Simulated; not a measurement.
**AlAs (triplet): wave-function methods side by side, cc-pVDZ**

How much of the correlation energy of AlAs (triplet) does each wave-function method recover here?

The runs use an electronic-structure code, Gaussian basis; cc-pVDZ, core rule «outside noble gas», up to 19 orbitals frozen.

The runs, in order: UHF; CCSD(T) on ROHF; CCSD(T) on UHF; BCCD(T) on ROHF; CISD; CCSDT(Q) on ROHF; CCSDT(Q) on UHF; CISDTQ; CCSDTQ on ROHF; CCSDTQ on UHF; CASSCF and MRCISD+Q, 8 electrons in 8 orbitals; CASSCF and NEVPT2, 8 electrons in 8 orbitals; Full CI; Full CI in the symmetry of the determinant.

7 further runs of the same task are left out: 3 for a known fault of the program, 4 set aside as unsound or not needed.

## (1) What is computed

The geometry is a PBE0/def2-TZVP stationary point (not a proven minimum) of the parent state, kept for this charge and spin. No spin-orbit coupling is included. The filled d shell of As may be among the frozen orbitals whatever the setting's name suggests; the logs give the count.

2 atoms, charge 0, spin multiplicity 3.

Atoms are counted from 1 here; the program's logs count them from 0.

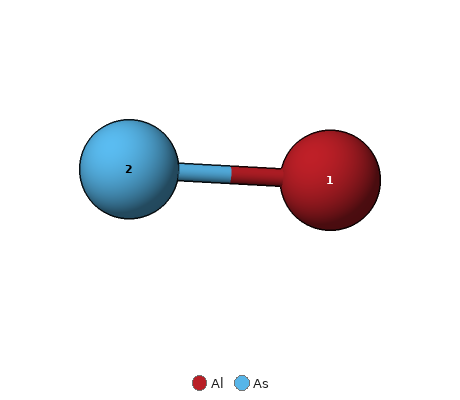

The structure; aluminium red, arsenic blue; atoms are numbered from 1 in the order of the file.

In the tables R marks a restricted open-shell determinant and U an unrestricted one; 'valence' is the active space of 8 electrons in 8 orbitals; energies count from the table's Hartree-Fock row.

## (2) UHF

Contents of in.yaml:

```yaml
crystal:
  periodic: [false, false, false]
  atoms:
    - {symbol: Al, position_ang: [0.000000, 0.000000, 0.000000]}
    - {symbol: As, position_ang: [0.000000, 0.000000, 2.162000]}
basis:
  gaussian: {orbitals: cc-pVDZ}
magnetization: {spin_polarized: true, initial_magnetization: 2}
hamiltonian: {xc: hf}
output: {orbitals: {seedname: orbitals}}
```

On the command line:

```
$ dft run in.yaml --threads 1 --pin off --events-out ev --progress --plain --max-ram 4096MiB --backend cpu
```

What it wrote:

```text
Functional definition: HF
  name "HF"
  cite "Fock, Z. Phys. 61, 126 (1930) doi:10.1007/BF01340294"
  parent pbe
  exchange = exact_x
  correlation = 0
511 factors; integrals over basis functions are off by at most 7.7e-4 eV
mean field evaluation 1: about -67375.9928 eV, gradient 7.1e0 eV
mean field evaluation 2: about -67375.9953 eV, gradient 7.1e0 eV
mean field evaluation 4: about -67376.6388 eV, gradient 1.2e0 eV
mean field evaluation 8: about -67376.6877 eV, gradient 1.6e-2 eV
mean field evaluation 16: about -67376.6878 eV, gradient 6.3e-2 eV
mean field evaluation 32: about -67375.9928 eV, gradient 7.1e0 eV
mean field evaluation 64: about -67374.0971 eV, gradient 1.1e1 eV
mean field evaluation 96: about -67375.7064 eV, gradient 2.9e0 eV
mean field evaluation 128: about -67376.6320 eV, gradient 9.1e-1 eV
mean field evaluation 160: about -67376.6877 eV, gradient 1.6e-3 eV
mean field -67376.70918901 eV, -2476.0483931225 hartree, gradient 5.9e-6 eV, S^2 2.216312; 6 other end points of the search recorded, 0 dependent functions left out
reference -67376.70918901 eV, -2476.0483931225 hartree; 24, 22 occupied and 21, 23 virtual orbitals, 511 factors
Total energy: -67376.70918901 eV, -2476.0483931225 hartree
```

Wall time 3.8 s (1 thread of AMD EPYC 7R13, shared host).

From the report: ⟨S²⟩ of the determinant 2.216 (pure triplet: 2.00).

## (3) CCSD(T) on ROHF

Contents of in.yaml:

```yaml
crystal:
  periodic: [false, false, false]
  atoms:
    - {symbol: Al, position_ang: [0.000000, 0.000000, 0.000000]}
    - {symbol: As, position_ang: [0.000000, 0.000000, 2.162000]}
basis:
  gaussian: {orbitals: cc-pVDZ}
magnetization: {spin_polarized: false, initial_magnetization: 2}
correlation: {method: ccsd_t, electrons: outside_noble_gas}
```

Same command.

What it wrote (excerpt; [...] marks lines left out):

```text
Functional definition: HF
  name "HF"
  cite "Fock, Z. Phys. 61, 126 (1930) doi:10.1007/BF01340294"
  parent pbe
[...]
511 factors; integrals over basis functions are off by at most 7.7e-4 eV
[...]
mean field -67376.51124108 eV, -2476.0411186701 hartree, gradient 2.5e-6 eV, S^2 2.000000; 12 other end points of the search recorded, 0 dependent functions left out
[...]
determinant -67376.51124108 eV, -2476.0411186701 hartree, with singles and doubles -67380.58058659 eV, -2476.1906643593 hartree
determinant -67376.44779099 eV, -2476.0387869222 hartree, with singles and doubles -67380.24189384 eV, -2476.1782176303 hartree
determinant -67373.88467088 eV, -2475.9445939955 hartree, with singles and doubles -67378.01793416 eV, -2476.0964886196 hartree
determinant -67373.23934634 eV, -2475.9208787563 hartree, with singles and doubles -67377.63542552 eV, -2476.0824316862 hartree
determinant -67373.03118040 eV, -2475.9132287991 hartree, with singles and doubles -67376.57342235 eV, -2476.0434037897 hartree
determinant -67376.51124108 eV, -2476.0411186701 hartree, with singles and doubles -67380.58176103 eV, -2476.1907075190 hartree
determinant -67376.44779099 eV, -2476.0387869222 hartree, with singles and doubles -67380.24180357 eV, -2476.1782143128 hartree
19 core orbitals not correlated: weight in the atoms' cores, before any rotation towards them, 1.000 or more for the frozen orbitals, at most 0.000 for the correlated occupied ones
reference -67376.51124108 eV, -2476.0411186701 hartree; 5, 3 occupied and 21, 23 virtual orbitals, 511 factors
second order -3.37773585 eV of doubles, -0.08933233 eV of singles
cycle   1  -4.07052015 eV  change   -2.0e-7 eV  update   2.5e-6
perturbative correction -0.20817843 eV, -0.0076504161 hartree
Total energy: -67380.78993966 eV, -2476.1983579427 hartree
```

Run time: 8 s. Hardware: 1 thread of AMD EPYC 7R13, shared host.

From the report: correlation -4.2787 eV; T1 0.038; largest double amplitude 0.08.

## (4) CCSD(T) on UHF

Edit in.yaml of step 3 so:

```diff
@@ -7,3 +7,3 @@
   gaussian: {orbitals: cc-pVDZ}
-magnetization: {spin_polarized: false, initial_magnetization: 2}
+magnetization: {spin_polarized: true, initial_magnetization: 2}
 correlation: {method: ccsd_t, electrons: outside_noble_gas}
```

Launched as before.

What it wrote (excerpt; [...] marks lines left out):

```text
Functional definition: HF
  name "HF"
  cite "Fock, Z. Phys. 61, 126 (1930) doi:10.1007/BF01340294"
  parent pbe
[...]
511 factors; integrals over basis functions are off by at most 7.7e-4 eV
[...]
mean field -67376.70918901 eV, -2476.0483931225 hartree, gradient 1.7e-6 eV, S^2 2.216313; 19 other end points of the search recorded, 0 dependent functions left out
determinant -67376.70918901 eV, -2476.0483931225 hartree, with singles and doubles -67380.48433651 eV, -2476.1871272341 hartree
determinant -67376.68768813 eV, -2476.0476029796 hartree, with singles and doubles -67380.59876336 eV, -2476.1913323433 hartree
determinant -67376.55742515 eV, -2476.0428159033 hartree, with singles and doubles -67380.25157729 eV, -2476.1785734903 hartree
determinant -67374.70326697 eV, -2475.9746768471 hartree, with singles and doubles -67377.78374893 eV, -2476.0878824712 hartree
[...]
determinant -67373.89030531 eV, -2475.9448010572 hartree, with singles and doubles -67377.69451559 eV, -2476.0846032062 hartree
determinant -67376.70918901 eV, -2476.0483931225 hartree, with singles and doubles -67380.57191478 eV, -2476.1903456760 hartree
determinant -67376.68768813 eV, -2476.0476029796 hartree, with singles and doubles -67380.59913429 eV, -2476.1913459748 hartree
determinant -67376.55742515 eV, -2476.0428159033 hartree, with singles and doubles -67380.25145719 eV, -2476.1785690770 hartree
19 core orbitals not correlated: weight in the atoms' cores, before any rotation towards them, 1.000 or more for the frozen orbitals, at most 0.000 for the correlated occupied ones
reference -67376.68768813 eV, -2476.0476029796 hartree; 5, 3 occupied and 21, 23 virtual orbitals, 511 factors
second order -3.24045467 eV of doubles, -0.00000000 eV of singles
cycle   1  -3.91144627 eV  change   -1.1e-7 eV  update   1.5e-6
perturbative correction -0.19085114 eV, -0.0070136500 hartree
Total energy: -67380.78998554 eV, -2476.1983596287 hartree
```

Run time: 20 s. Hardware: 1 thread of AMD EPYC 7R13, shared host.

From the report: ⟨S²⟩ of the determinant 2.046 (pure triplet: 2.00); correlation -4.1023 eV; T1 0.032; largest double amplitude 0.08.

## (5) BCCD(T) on ROHF

Contents of in.yaml:

```yaml
crystal:
  periodic: [false, false, false]
  atoms:
    - {symbol: Al, position_ang: [0.000000, 0.000000, 0.000000]}
    - {symbol: As, position_ang: [0.000000, 0.000000, 2.162000]}
basis:
  gaussian: {orbitals: cc-pVDZ}
magnetization: {spin_polarized: false, initial_magnetization: 2}
correlation: {method: bccd_t, electrons: outside_noble_gas}
```

The command is unchanged.

What it wrote (excerpt; [...] marks lines left out):

```text
Functional definition: HF
  name "HF"
  cite "Fock, Z. Phys. 61, 126 (1930) doi:10.1007/BF01340294"
  parent pbe
[...]
511 factors; integrals over basis functions are off by at most 7.7e-4 eV
[...]
mean field -67376.51124108 eV, -2476.0411186701 hartree, gradient 2.5e-6 eV, S^2 2.000000; 12 other end points of the search recorded, 0 dependent functions left out
[...]
determinant -67376.51124108 eV, -2476.0411186701 hartree, with singles and doubles -67380.58058659 eV, -2476.1906643593 hartree
determinant -67376.44779099 eV, -2476.0387869222 hartree, with singles and doubles -67380.24189384 eV, -2476.1782176303 hartree
determinant -67373.88467088 eV, -2475.9445939955 hartree, with singles and doubles -67378.01793416 eV, -2476.0964886196 hartree
determinant -67373.23934634 eV, -2475.9208787563 hartree, with singles and doubles -67377.63542552 eV, -2476.0824316862 hartree
determinant -67373.03118040 eV, -2475.9132287991 hartree, with singles and doubles -67376.57342235 eV, -2476.0434037897 hartree
determinant -67376.51124108 eV, -2476.0411186701 hartree, with singles and doubles -67380.58176103 eV, -2476.1907075190 hartree
determinant -67376.44779099 eV, -2476.0387869222 hartree, with singles and doubles -67380.24180357 eV, -2476.1782143128 hartree
19 core orbitals not correlated: weight in the atoms' cores, before any rotation towards them, 1.000 or more for the frozen orbitals, at most 0.000 for the correlated occupied ones
reference -67376.51124108 eV, -2476.0411186701 hartree; 5, 3 occupied and 21, 23 virtual orbitals, 511 factors
second order -3.37773585 eV of doubles, -0.08933233 eV of singles
cycle   1  -4.06637002 eV  change    4.1e-3 eV  update   2.4e-2
[...]
cycle  11  -4.06416687 eV  change    3.3e-6 eV  update   6.7e-6
perturbative correction -0.20811764 eV, -0.0076481823 hartree
Total energy: -67380.78352559 eV, -2476.1981222299 hartree
```

Wall time 8.5 s (1 thread of AMD EPYC 7R13, shared host).

From the report: correlation -4.2723 eV; largest double amplitude 0.08.

## (6) CISD

Edit in.yaml of step 5 so:

```diff
@@ -8,2 +8,2 @@
 magnetization: {spin_polarized: false, initial_magnetization: 2}
-correlation: {method: bccd_t, electrons: outside_noble_gas}
+correlation: {active_space: {ras: {orbitals: [3, 2, 21], electrons: 8, max_holes: 2, max_particles: 2}, fixed_orbitals: true}}
```

Launched as before.

What it wrote:

```text
Functional definition: HF
  name "HF"
  cite "Fock, Z. Phys. 61, 126 (1930) doi:10.1007/BF01340294"
  parent pbe
  exchange = exact_x
  correlation = 0
511 factors; integrals over basis functions are off by at most 7.7e-4 eV
mean field evaluation 1: about -67376.0266 eV, gradient 7.4e0 eV
mean field evaluation 2: about -67376.0287 eV, gradient 7.4e0 eV
mean field evaluation 4: about -67376.4718 eV, gradient 1.1e0 eV
mean field evaluation 8: about -67376.5105 eV, gradient 8.9e-2 eV
mean field evaluation 16: about -67376.4270 eV, gradient 1.1e0 eV
mean field evaluation 32: about -67376.4271 eV, gradient 3.0e-1 eV
mean field -67376.51124108 eV, -2476.0411186701 hartree, gradient 2.5e-6 eV, S^2 2.000000; 9 other end points of the search recorded, 0 dependent functions left out
reference -67376.51124108 eV, -2476.0411186701 hartree; 24, 22 occupied and 21, 23 virtual orbitals, 511 factors
state -67380.35523440 eV, -2476.1823828192 hartree
Total energy: -67380.35523440 eV, -2476.1823828192 hartree
```

It took 2.6 s on 1 thread of AMD EPYC 7R13, shared host.

From the report: 9,568 determinants.

## (7) CCSDT(Q) on ROHF

Edit in.yaml of step 6 so:

```diff
@@ -8,2 +8,2 @@
 magnetization: {spin_polarized: false, initial_magnetization: 2}
-correlation: {active_space: {ras: {orbitals: [3, 2, 21], electrons: 8, max_holes: 2, max_particles: 2}, fixed_orbitals: true}}
+correlation: {method: ccsdt_q, electrons: outside_noble_gas}
```

Same command.

What it wrote (excerpt; [...] marks lines left out):

```text
Functional definition: HF
  name "HF"
  cite "Fock, Z. Phys. 61, 126 (1930) doi:10.1007/BF01340294"
  parent pbe
[...]
853 factors; integrals over basis functions are off by at most 1.1e-7 eV
[...]
mean field -67376.51128072 eV, -2476.0411201267 hartree, gradient 2.5e-6 eV, S^2 2.000000; 14 other end points of the search recorded, 0 dependent functions left out
[...]
determinant -67376.51128072 eV, -2476.0411201267 hartree, with singles and doubles -67380.58062595 eV, -2476.1906658056 hartree
determinant -67376.44782467 eV, -2476.0387881599 hartree, with singles and doubles -67380.24193866 eV, -2476.1782192773 hartree
determinant -67373.88471517 eV, -2475.9445956232 hartree, with singles and doubles -67378.01795292 eV, -2476.0964893088 hartree
determinant -67373.23939144 eV, -2475.9208804137 hartree, with singles and doubles -67377.63297799 eV, -2476.0823417411 hartree
determinant -67373.03122790 eV, -2475.9132305445 hartree, with singles and doubles -67376.57348633 eV, -2476.0434061408 hartree
determinant -67376.51128072 eV, -2476.0411201267 hartree, with singles and doubles -67380.58180030 eV, -2476.1907089624 hartree
determinant -67376.44782467 eV, -2476.0387881599 hartree, with singles and doubles -67380.24184847 eV, -2476.1782159630 hartree
19 core orbitals not correlated: weight in the atoms' cores, before any rotation towards them, 1.000 or more for the frozen orbitals, at most 0.000 for the correlated occupied ones
reference -67376.51128072 eV, -2476.0411201267 hartree; 5, 3 occupied and 21, 23 virtual orbitals, 853 factors
second order -3.37774146 eV of doubles, -0.08933165 eV of singles
cycle   1  -3.83412532 eV  change   -3.7e-1 eV  update   1.0e-1
[...]
cycle  21  -4.31345282 eV  change   -3.6e-9 eV  update   6.7e-7
perturbative correction -0.01470485 eV, -0.0005403932 hartree
Total energy: -67380.83943839 eV, -2476.2001769874 hartree
```

Wall time 18 s (1 thread of AMD EPYC 7R13, shared host).

From the report: correlation -4.3282 eV; T1 0.039; largest double amplitude 0.10.

## (8) CCSDT(Q) on UHF

Edit in.yaml of step 7 so:

```diff
@@ -7,3 +7,3 @@
   gaussian: {orbitals: cc-pVDZ}
-magnetization: {spin_polarized: false, initial_magnetization: 2}
+magnetization: {spin_polarized: true, initial_magnetization: 2}
 correlation: {method: ccsdt_q, electrons: outside_noble_gas}
```

Same command.

What it wrote (excerpt; [...] marks lines left out):

```text
Functional definition: HF
  name "HF"
  cite "Fock, Z. Phys. 61, 126 (1930) doi:10.1007/BF01340294"
  parent pbe
[...]
853 factors; integrals over basis functions are off by at most 1.1e-7 eV
[...]
mean field -67376.70922653 eV, -2476.0483945011 hartree, gradient 6.6e-6 eV, S^2 2.216316; 20 other end points of the search recorded, 0 dependent functions left out
determinant -67376.70922653 eV, -2476.0483945011 hartree, with singles and doubles -67380.48437713 eV, -2476.1871287267 hartree
determinant -67376.68772663 eV, -2476.0476043945 hartree, with singles and doubles -67380.59880029 eV, -2476.1913337005 hartree
determinant -67376.55745877 eV, -2476.0428171389 hartree, with singles and doubles -67380.25162186 eV, -2476.1785751283 hartree
determinant -67374.70331541 eV, -2475.9746786270 hartree, with singles and doubles -67377.78379546 eV, -2476.0878841811 hartree
[...]
determinant -67376.70922653 eV, -2476.0483945011 hartree, with singles and doubles -67380.57195519 eV, -2476.1903471612 hartree
determinant -67376.68772663 eV, -2476.0476043945 hartree, with singles and doubles -67380.59917214 eV, -2476.1913473656 hartree
determinant -67376.55745877 eV, -2476.0428171389 hartree, with singles and doubles -67380.25150207 eV, -2476.1785707263 hartree
19 core orbitals not correlated: weight in the atoms' cores, before any rotation towards them, 1.000 or more for the frozen orbitals, at most 0.000 for the correlated occupied ones
reference -67376.68772642 eV, -2476.0476043867 hartree; 5, 3 occupied and 21, 23 virtual orbitals, 853 factors
second order -3.24046324 eV of doubles, -0.00000000 eV of singles
cycle   1  -3.66000875 eV  change   -4.2e-1 eV  update   9.5e-2
[...]
cycle  21  -4.14233574 eV  change    5.4e-7 eV  update   5.5e-7
perturbative correction -0.01680516 eV, -0.0006175783 hartree
Total energy: -67380.84686732 eV, -2476.2004499955 hartree
```

Wall time 41 s (1 thread of AMD EPYC 7R13, shared host).

From the report: ⟨S²⟩ of the determinant 2.046 (pure triplet: 2.00); correlation -4.1591 eV; T1 0.034; largest double amplitude 0.10.

## (9) CISDTQ

Contents of in.yaml:

```yaml
crystal:
  periodic: [false, false, false]
  atoms:
    - {symbol: Al, position_ang: [0.000000, 0.000000, 0.000000]}
    - {symbol: As, position_ang: [0.000000, 0.000000, 2.162000]}
basis:
  gaussian: {orbitals: cc-pVDZ}
magnetization: {spin_polarized: false, initial_magnetization: 2}
correlation: {active_space: {ras: {orbitals: [3, 2, 21], electrons: 8, max_holes: 4, max_particles: 4}, fixed_orbitals: true}}
```

On the command line:

```
$ dft run in.yaml --threads 2 --pin off --events-out ev --progress --plain --max-ram 24576MiB --backend cuda --devices 0, --max-vram 18GiB
```

What it wrote:

```text
Functional definition: HF
  name "HF"
  cite "Fock, Z. Phys. 61, 126 (1930) doi:10.1007/BF01340294"
  parent pbe
  exchange = exact_x
  correlation = 0
511 factors; integrals over basis functions are off by at most 7.7e-4 eV
mean field evaluation 1: about -67376.0266 eV, gradient 7.4e0 eV
mean field evaluation 2: about -67376.0287 eV, gradient 7.4e0 eV
mean field evaluation 4: about -67376.4722 eV, gradient 1.1e0 eV
mean field evaluation 8: about -67376.5105 eV, gradient 8.9e-2 eV
mean field evaluation 16: about -67376.4270 eV, gradient 1.1e0 eV
mean field evaluation 32: about -67376.4271 eV, gradient 3.0e-1 eV
mean field -67376.51124108 eV, -2476.0411186701 hartree, gradient 2.5e-6 eV, S^2 2.000000; 9 other end points of the search recorded, 0 dependent functions left out
reference -67376.51124108 eV, -2476.0411186701 hartree; 24, 22 occupied and 21, 23 virtual orbitals, 511 factors
state -67380.82438659 eV, -2476.1996238442 hartree
Total energy: -67380.82438659 eV, -2476.1996238442 hartree
```

Wall time 20 s (1 × H100 (card shared with other runs) with 2 threads of AMD EPYC 7R13, shared host); peak host memory 0.77 GiB.

From the report: 1,835,816 determinants.

## (10) CCSDTQ on ROHF

Edit in.yaml of step 9 so:

```diff
@@ -8,2 +8,2 @@
 magnetization: {spin_polarized: false, initial_magnetization: 2}
-correlation: {active_space: {ras: {orbitals: [3, 2, 21], electrons: 8, max_holes: 4, max_particles: 4}, fixed_orbitals: true}}
+correlation: {method: ccsdtq, electrons: outside_noble_gas}
```

The command is unchanged.

What it wrote (excerpt; [...] marks lines left out):

```text
Functional definition: HF
  name "HF"
  cite "Fock, Z. Phys. 61, 126 (1930) doi:10.1007/BF01340294"
  parent pbe
[...]
853 factors; integrals over basis functions are off by at most 1.1e-7 eV
[...]
mean field -67376.51128072 eV, -2476.0411201267 hartree, gradient 2.5e-6 eV, S^2 2.000000; 14 other end points of the search recorded, 0 dependent functions left out
[...]
determinant -67376.51128072 eV, -2476.0411201267 hartree, with singles and doubles -67380.58062471 eV, -2476.1906657600 hartree
determinant -67376.44782467 eV, -2476.0387881599 hartree, with singles and doubles -67380.24193735 eV, -2476.1782192293 hartree
determinant -67373.88471517 eV, -2475.9445956230 hartree, with singles and doubles -67378.01796633 eV, -2476.0964898016 hartree
determinant -67373.23939145 eV, -2475.9208804140 hartree, with singles and doubles -67377.63323334 eV, -2476.0823511250 hartree
determinant -67373.03122793 eV, -2475.9132305456 hartree, with singles and doubles -67376.57419838 eV, -2476.0434323083 hartree
determinant -67376.51128072 eV, -2476.0411201267 hartree, with singles and doubles -67380.58179860 eV, -2476.1907088997 hartree
determinant -67376.44782467 eV, -2476.0387881599 hartree, with singles and doubles -67380.24184711 eV, -2476.1782159132 hartree
19 core orbitals not correlated: weight in the atoms' cores, before any rotation towards them, 1.000 or more for the frozen orbitals, at most 0.000 for the correlated occupied ones
reference -67376.51128072 eV, -2476.0411201267 hartree; 5, 3 occupied and 21, 23 virtual orbitals, 853 factors
second order -3.37774146 eV of doubles, -0.08933165 eV of singles
cycle   1  -3.83412671 eV  change   -3.7e-1 eV  update   1.0e-1
[...]
cycle  24  -4.32964092 eV  change   -1.2e-7 eV  update   7.3e-7
Total energy: -67380.84092164 eV, -2476.2002314959 hartree
```

It took 27 s on 1 × H100 (card shared with other runs) with 2 threads of AMD EPYC 7R13, shared host; peak host memory 0.82 GiB.

From the report: correlation -4.3296 eV; T1 0.038; largest double amplitude 0.10.

(Part 1 of 2 ends here.)
